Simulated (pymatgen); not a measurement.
# Replacing Ru by Os in BaRuO₃: what the powder lines tell

BaRuO₃, hexagonal, space group P6₃/mmc (No. 194), a = 5.782 Å and c = 9.633 Å (computed by DFT). Kinematic patterns for neutrons of 1.622 Å, with 30 % of the Ru atoms replaced at random by Os. Each pattern is scaled to its strongest line.

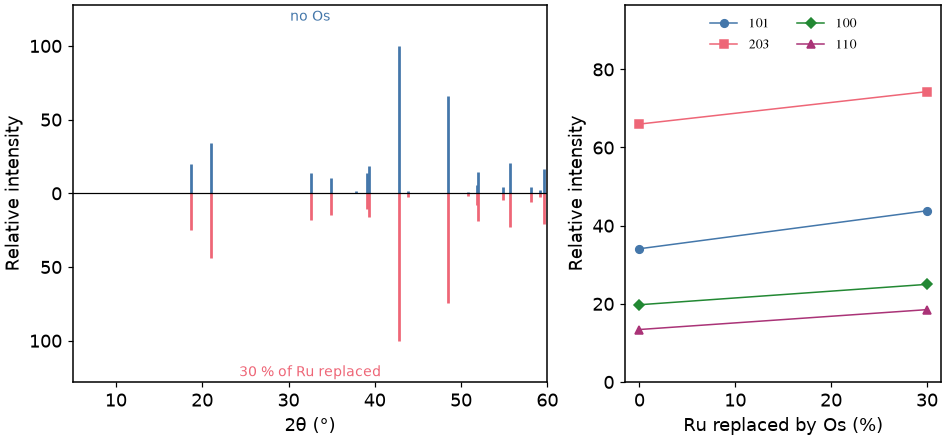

(101) at 21.04° changes most, from 34 % of the strongest line to 44 %. The cell was kept fixed, so the lines stay where they are; in a real solid solution the lattice constants would change too and shift them.

Run time: 1.2 s on 1 thread of Arm Neoverse V2, shared host (pymatgen, neutron powder pattern, BaRuO3).
